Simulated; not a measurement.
**CH₂Al (doublet): PBE, BLYP, r2SCAN, B97M-V, PBE0, B3LYP, wB97M-V, B2PLYP over vertical spin and charge gaps, def2-QZVPP**

How well do these functionals follow the top wave-function level for CH₂Al (doublet) over vertical spin and charge gaps?

The runs use an electronic-structure code, Gaussian basis; def2-QZVPP, all electrons in the functionals, frozen cores in the correlation of double hybrids and RPA.

The runs, in order: PBE, BLYP, r2SCAN, B97M-V, PBE0, B3LYP, wB97M-V, B2PLYP, at charge 0, doublet; charge 0, quartet; charge 1, singlet; charge 1, triplet.

2 further runs of the same task are left out: 2 set aside as unsound or not needed.

### Step 1. The geometry

The geometry is a PBE0/def2-TZVP stationary point (not a proven minimum).

4 atoms, charge 0, spin multiplicity 2.

Atoms are counted from 1 here; the program's logs count them from 0.

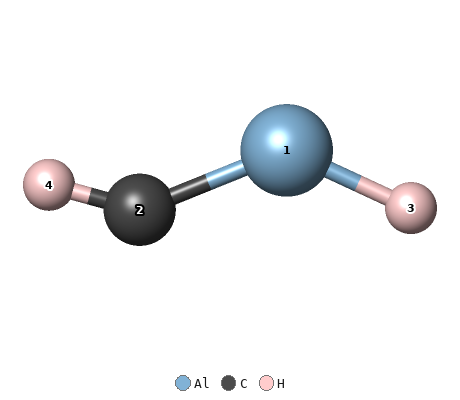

The structure; aluminium light blue, carbon dark grey, hydrogen pink; atoms are numbered from 1 in the order of the file.

No dispersion term is added; B97M-V, wB97M-V hold VV10 nonlocal correlation. B3LYP takes the VWN-RPA correlation.

The geometry shown and the zero of energy belong to the point charge 0, doublet. The yardstick, UCCSD(T), and other wave-function levels (R restricted, U unrestricted, valence and pair active spaces) come from earlier runs.

### Step 2. PBE, charge 0, doublet

File in.yaml:

```yaml
crystal:
  periodic: [false, false, false]
  atoms:
    - {symbol: Al, position_ang: [0.000000, -0.107766, 0.567543]}
    - {symbol: C, position_ang: [0.000000, 0.196499, -1.243154]}
    - {symbol: H, position_ang: [0.000000, 0.856616, 1.824835]}
    - {symbol: H, position_ang: [0.000000, -0.313339, -2.203862]}
basis:
  gaussian: {orbitals: "def2-QZVPP.json"}
magnetization: {spin_polarized: true, initial_magnetization: 1}
hamiltonian: {xc: {name: PBE}}
output: {orbitals: {seedname: orbitals}}
```

Command:

```sh
$ dft run in.yaml --threads 1 --pin off --events-out ev --progress --plain --max-ram 2393MiB
```

Output, cut to the lines that bear on the results:

```text
Functional definition: PBE
  name "PBE"
  cite "Perdew, Burke & Ernzerhof, Phys. Rev. Lett. 77, 3865 (1996) doi:10.1103/PhysRevLett.77.3865"
  parent pbe
[...]
645 factors; their error is unknown
[...]
mean field -7657.73941731 eV, -281.4167329839 hartree, gradient 3.3e-5 eV, S^2 0.858124; 6 other end points of the search recorded, 0 dependent functions left out
reference -7657.73946490 eV, -281.4167347330 hartree; 11, 10 occupied and 176, 177 virtual orbitals, 645 factors
Total energy: -7657.73946490 eV, -281.4167347330 hartree
```

Wall time 9 s (1 thread of Arm Neoverse V2, shared host); peak memory 0.3 GiB.

From the report: ⟨S²⟩ of the determinant 0.858 (pure doublet: 0.75).

### Step 3. PBE, charge 0, quartet

Changes to in.yaml since step 2:

```diff
@@ -9,3 +9,3 @@
   gaussian: {orbitals: "def2-QZVPP.json"}
-magnetization: {spin_polarized: true, initial_magnetization: 1}
+magnetization: {spin_polarized: true, initial_magnetization: 3}
 hamiltonian: {xc: {name: PBE}}
```

Same command.

Output, cut to the lines that bear on the results:

```text
Functional definition: PBE
  name "PBE"
  cite "Perdew, Burke & Ernzerhof, Phys. Rev. Lett. 77, 3865 (1996) doi:10.1103/PhysRevLett.77.3865"
  parent pbe
[...]
645 factors; their error is unknown
[...]
mean field -7656.59002591 eV, -281.3744936292 hartree, gradient 8.9e-6 eV, S^2 3.756623; 0 other end points of the search recorded, 0 dependent functions left out
reference -7656.59007794 eV, -281.3744955413 hartree; 12, 9 occupied and 175, 178 virtual orbitals, 645 factors
Total energy: -7656.59007794 eV, -281.3744955413 hartree
```

It took 3.2 s on 1 thread of Arm Neoverse V2, shared host.

From the report: ⟨S²⟩ of the determinant 3.757 (pure quartet: 3.75).

From charge 0, doublet: +1.149 eV.

### Step 4. PBE, charge 1, singlet

Changes to in.yaml since step 3:

```diff
@@ -9,3 +9,4 @@
   gaussian: {orbitals: "def2-QZVPP.json"}
-magnetization: {spin_polarized: true, initial_magnetization: 3}
+total_charge: 1
+magnetization: {spin_polarized: true, initial_magnetization: 0}
 hamiltonian: {xc: {name: PBE}}
```

Same command.

Output, cut to the lines that bear on the results:

```text
Functional definition: PBE
  name "PBE"
  cite "Perdew, Burke & Ernzerhof, Phys. Rev. Lett. 77, 3865 (1996) doi:10.1103/PhysRevLett.77.3865"
  parent pbe
[...]
645 factors; their error is unknown
[...]
mean field -7649.38444234 eV, -281.1096933169 hartree, gradient 7.0e-6 eV, S^2 0.962134; 11 other end points of the search recorded, 0 dependent functions left out
reference -7649.38448440 eV, -281.1096948627 hartree; 10, 10 occupied and 177, 177 virtual orbitals, 645 factors
Total energy: -7649.38448440 eV, -281.1096948627 hartree
```

It took 27 s on 1 thread of Arm Neoverse V2, shared host; peak memory 0.38 GiB.

From the report: ⟨S²⟩ of the determinant 0.962 (pure singlet: 0.00). The determinant is far from a pure spin state, so its energy mixes those of several spin states (harmless only where they are near-degenerate, as at dissociation).

From charge 0, doublet: +8.355 eV.

### Step 5. PBE, charge 1, triplet

Changes to in.yaml since step 4:

```diff
@@ -10,3 +10,3 @@
 total_charge: 1
-magnetization: {spin_polarized: true, initial_magnetization: 0}
+magnetization: {spin_polarized: true, initial_magnetization: 2}
 hamiltonian: {xc: {name: PBE}}
```

The command is unchanged.

Output, cut to the lines that bear on the results:

```text
Functional definition: PBE
  name "PBE"
  cite "Perdew, Burke & Ernzerhof, Phys. Rev. Lett. 77, 3865 (1996) doi:10.1103/PhysRevLett.77.3865"
  parent pbe
[...]
645 factors; their error is unknown
[...]
mean field -7649.72388913 eV, -281.1221677563 hartree, gradient 1.7e-5 eV, S^2 2.005550; 0 other end points of the search recorded, 0 dependent functions left out
reference -7649.72393261 eV, -281.1221693544 hartree; 11, 9 occupied and 176, 178 virtual orbitals, 645 factors
Total energy: -7649.72393261 eV, -281.1221693544 hartree
```

Wall time 3.2 s (1 thread of Arm Neoverse V2, shared host).

From the report: ⟨S²⟩ of the determinant 2.006 (pure triplet: 2.00).

From charge 0, doublet: +8.016 eV.

### Step 6. BLYP, charge 0, doublet

Changes to in.yaml since step 5:

```diff
@@ -9,5 +9,3 @@
   gaussian: {orbitals: "def2-QZVPP.json"}
-total_charge: 1
-magnetization: {spin_polarized: true, initial_magnetization: 2}
-hamiltonian: {xc: {name: PBE}}
-output: {orbitals: {seedname: orbitals}}
+magnetization: {spin_polarized: true, initial_magnetization: 1}
+hamiltonian: {xc: {name: BLYP}}
```

The command is unchanged.

Output, cut to the lines that bear on the results:

```text
Functional definition: BLYP
  name "BLYP"
  cite "Becke, Phys. Rev. A 38, 3098 (1988) doi:10.1103/PhysRevA.38.3098"
  cite "Lee, Yang & Parr, Phys. Rev. B 37, 785 (1988) doi:10.1103/PhysRevB.37.785"
[...]
645 factors; their error is unknown
[...]
mean field -7662.80484512 eV, -281.6028840224 hartree, gradient 1.2e-5 eV, S^2 0.807858; 6 other end points of the search recorded, 0 dependent functions left out
reference -7662.80515122 eV, -281.6028952714 hartree; 11, 10 occupied and 176, 177 virtual orbitals, 645 factors
Total energy: -7662.80515122 eV, -281.6028952714 hartree
```

It took 9.5 s on 1 thread of Arm Neoverse V2, shared host; peak memory 0.29 GiB.

From the report: ⟨S²⟩ of the determinant 0.808 (pure doublet: 0.75).

### Step 7. BLYP, charge 0, quartet

Changes to in.yaml since step 6:

```diff
@@ -9,3 +9,3 @@
   gaussian: {orbitals: "def2-QZVPP.json"}
-magnetization: {spin_polarized: true, initial_magnetization: 1}
+magnetization: {spin_polarized: true, initial_magnetization: 3}
 hamiltonian: {xc: {name: BLYP}}
```

Launched as before.

Output, cut to the lines that bear on the results:

```text
Functional definition: BLYP
  name "BLYP"
  cite "Becke, Phys. Rev. A 38, 3098 (1988) doi:10.1103/PhysRevA.38.3098"
  cite "Lee, Yang & Parr, Phys. Rev. B 37, 785 (1988) doi:10.1103/PhysRevB.37.785"
[...]
645 factors; their error is unknown
[...]
mean field -7661.52532183 eV, -281.5558624090 hartree, gradient 8.7e-6 eV, S^2 3.755776; 0 other end points of the search recorded, 0 dependent functions left out
reference -7661.52563090 eV, -281.5558737670 hartree; 12, 9 occupied and 175, 178 virtual orbitals, 645 factors
Total energy: -7661.52563090 eV, -281.5558737670 hartree
```

Wall time 3.5 s (1 thread of Arm Neoverse V2, shared host).

From the report: ⟨S²⟩ of the determinant 3.756 (pure quartet: 3.75).

From charge 0, doublet: +1.280 eV.

### Step 8. BLYP, charge 1, singlet

Changes to in.yaml since step 7:

```diff
@@ -9,3 +9,4 @@
   gaussian: {orbitals: "def2-QZVPP.json"}
-magnetization: {spin_polarized: true, initial_magnetization: 3}
+total_charge: 1
+magnetization: {spin_polarized: true, initial_magnetization: 0}
 hamiltonian: {xc: {name: BLYP}}
```

The command is unchanged.

Output, cut to the lines that bear on the results:

```text
Functional definition: BLYP
  name "BLYP"
  cite "Becke, Phys. Rev. A 38, 3098 (1988) doi:10.1103/PhysRevA.38.3098"
  cite "Lee, Yang & Parr, Phys. Rev. B 37, 785 (1988) doi:10.1103/PhysRevB.37.785"
[...]
645 factors; their error is unknown
[...]
mean field -7654.57442308 eV, -281.3004215914 hartree, gradient 2.2e-6 eV, S^2 0.948387; 12 other end points of the search recorded, 0 dependent functions left out
reference -7654.57471904 eV, -281.3004324676 hartree; 10, 10 occupied and 177, 177 virtual orbitals, 645 factors
Total energy: -7654.57471904 eV, -281.3004324676 hartree
```

Wall time 35 s (1 thread of Arm Neoverse V2, shared host); peak memory 0.38 GiB.

From the report: ⟨S²⟩ of the determinant 0.948 (pure singlet: 0.00). The determinant is far from a pure spin state, so its energy mixes those of several spin states (harmless only where they are near-degenerate, as at dissociation).

From charge 0, doublet: +8.230 eV.

### Step 9. BLYP, charge 1, triplet

Changes to in.yaml since step 8:

```diff
@@ -10,3 +10,3 @@
 total_charge: 1
-magnetization: {spin_polarized: true, initial_magnetization: 0}
+magnetization: {spin_polarized: true, initial_magnetization: 2}
 hamiltonian: {xc: {name: BLYP}}
```

Launched as before.

Output, cut to the lines that bear on the results:

```text
Functional definition: BLYP
  name "BLYP"
  cite "Becke, Phys. Rev. A 38, 3098 (1988) doi:10.1103/PhysRevA.38.3098"
  cite "Lee, Yang & Parr, Phys. Rev. B 37, 785 (1988) doi:10.1103/PhysRevB.37.785"
[...]
645 factors; their error is unknown
[...]
mean field -7654.83108604 eV, -281.3098537812 hartree, gradient 1.2e-5 eV, S^2 2.004284; 0 other end points of the search recorded, 0 dependent functions left out
reference -7654.83138152 eV, -281.3098646397 hartree; 11, 9 occupied and 176, 178 virtual orbitals, 645 factors
Total energy: -7654.83138152 eV, -281.3098646397 hartree
```

Run time: 3.9 s. Hardware: 1 thread of Arm Neoverse V2, shared host.

From the report: ⟨S²⟩ of the determinant 2.004 (pure triplet: 2.00).

From charge 0, doublet: +7.974 eV.

### Step 10. r2SCAN, charge 0, doublet

Changes to in.yaml since step 9:

```diff
@@ -9,4 +9,3 @@
   gaussian: {orbitals: "def2-QZVPP.json"}
-total_charge: 1
-magnetization: {spin_polarized: true, initial_magnetization: 2}
-hamiltonian: {xc: {name: BLYP}}
+magnetization: {spin_polarized: true, initial_magnetization: 1}
+hamiltonian: {xc: {name: r2SCAN}}
```

Launched as before.

Output, cut to the lines that bear on the results:

```text
Functional definition: r2SCAN
  name "r2SCAN"
  cite "Furness, Kaplan, Ning, Perdew & Sun, J. Phys. Chem. Lett. 11, 8208 (2020) doi:10.1021/acs.jpclett.0c02405"
  cite "Furness, Kaplan, Ning, Perdew & Sun, J. Phys. Chem. Lett. 11, 9248 (2020) doi:10.1021/acs.jpclett.0c03077"
  parent r2scan
[...]
645 factors; their error is unknown
[...]
mean field -7661.56458239 eV, -281.5573052078 hartree, gradient 2.2e-5 eV, S^2 1.114848; 7 other end points of the search recorded, 0 dependent functions left out
reference -7661.56460443 eV, -281.5573060176 hartree; 11, 10 occupied and 176, 177 virtual orbitals, 645 factors
Total energy: -7661.56460443 eV, -281.5573060176 hartree
```

Wall time 38 s (1 thread of Arm Neoverse V2, shared host); peak memory 0.38 GiB.

From the report: ⟨S²⟩ of the determinant 1.115 (pure doublet: 0.75).

### Step 11. r2SCAN, charge 0, quartet

Changes to in.yaml since step 10:

```diff
@@ -9,3 +9,3 @@
   gaussian: {orbitals: "def2-QZVPP.json"}
-magnetization: {spin_polarized: true, initial_magnetization: 1}
+magnetization: {spin_polarized: true, initial_magnetization: 3}
 hamiltonian: {xc: {name: r2SCAN}}
```

The command is unchanged.

Output, cut to the lines that bear on the results:

```text
Functional definition: r2SCAN
  name "r2SCAN"
  cite "Furness, Kaplan, Ning, Perdew & Sun, J. Phys. Chem. Lett. 11, 8208 (2020) doi:10.1021/acs.jpclett.0c02405"
  cite "Furness, Kaplan, Ning, Perdew & Sun, J. Phys. Chem. Lett. 11, 9248 (2020) doi:10.1021/acs.jpclett.0c03077"
  parent r2scan
[...]
645 factors; their error is unknown
[...]
mean field -7660.63230011 eV, -281.5230444661 hartree, gradient 5.9e-5 eV, S^2 3.762661; 0 other end points of the search recorded, 0 dependent functions left out
reference -7660.63232240 eV, -281.5230452851 hartree; 12, 9 occupied and 175, 178 virtual orbitals, 645 factors
Total energy: -7660.63232240 eV, -281.5230452851 hartree
```

Run time: 7.5 s. Hardware: 1 thread of Arm Neoverse V2, shared host; peak memory 0.31 GiB.

From the report: ⟨S²⟩ of the determinant 3.763 (pure quartet: 3.75).

From charge 0, doublet: +0.932 eV.

### Step 12. r2SCAN, charge 1, singlet

Changes to in.yaml since step 11:

```diff
@@ -9,3 +9,4 @@
   gaussian: {orbitals: "def2-QZVPP.json"}
-magnetization: {spin_polarized: true, initial_magnetization: 3}
+total_charge: 1
+magnetization: {spin_polarized: true, initial_magnetization: 0}
 hamiltonian: {xc: {name: r2SCAN}}
```

Launched as before.

Output, cut to the lines that bear on the results:

```text
Functional definition: r2SCAN
  name "r2SCAN"
  cite "Furness, Kaplan, Ning, Perdew & Sun, J. Phys. Chem. Lett. 11, 8208 (2020) doi:10.1021/acs.jpclett.0c02405"
  cite "Furness, Kaplan, Ning, Perdew & Sun, J. Phys. Chem. Lett. 11, 9248 (2020) doi:10.1021/acs.jpclett.0c03077"
  parent r2scan
[...]
645 factors; their error is unknown
[...]
mean field -7653.35079412 eV, -281.2554540564 hartree, gradient 8.1e-6 eV, S^2 0.984561; 9 other end points of the search recorded, 0 dependent functions left out
reference -7653.35080886 eV, -281.2554545982 hartree; 10, 10 occupied and 177, 177 virtual orbitals, 645 factors
Total energy: -7653.35080886 eV, -281.2554545982 hartree
```

Run time: 60 s. Hardware: 1 thread of Arm Neoverse V2, shared host; peak memory 0.44 GiB.

From the report: ⟨S²⟩ of the determinant 0.985 (pure singlet: 0.00). The determinant is far from a pure spin state, so its energy mixes those of several spin states (harmless only where they are near-degenerate, as at dissociation).

From charge 0, doublet: +8.214 eV.

### Step 13. r2SCAN, charge 1, triplet

Changes to in.yaml since step 12:

```diff
@@ -10,3 +10,3 @@
 total_charge: 1
-magnetization: {spin_polarized: true, initial_magnetization: 0}
+magnetization: {spin_polarized: true, initial_magnetization: 2}
 hamiltonian: {xc: {name: r2SCAN}}
```

Launched as before.

Output, cut to the lines that bear on the results:

```text
Functional definition: r2SCAN
  name "r2SCAN"
  cite "Furness, Kaplan, Ning, Perdew & Sun, J. Phys. Chem. Lett. 11, 8208 (2020) doi:10.1021/acs.jpclett.0c02405"
  cite "Furness, Kaplan, Ning, Perdew & Sun, J. Phys. Chem. Lett. 11, 9248 (2020) doi:10.1021/acs.jpclett.0c03077"
  parent r2scan
[...]
645 factors; their error is unknown
[...]
mean field -7653.64481195 eV, -281.2662590122 hartree, gradient 4.4e-5 eV, S^2 2.010928; 0 other end points of the search recorded, 0 dependent functions left out
reference -7653.64482690 eV, -281.2662595620 hartree; 11, 9 occupied and 176, 178 virtual orbitals, 645 factors
Total energy: -7653.64482690 eV, -281.2662595620 hartree
```

Run time: 7.5 s. Hardware: 1 thread of Arm Neoverse V2, shared host.

From the report: ⟨S²⟩ of the determinant 2.011 (pure triplet: 2.00).

From charge 0, doublet: +7.920 eV.

(Continued in part 2 of 3.)
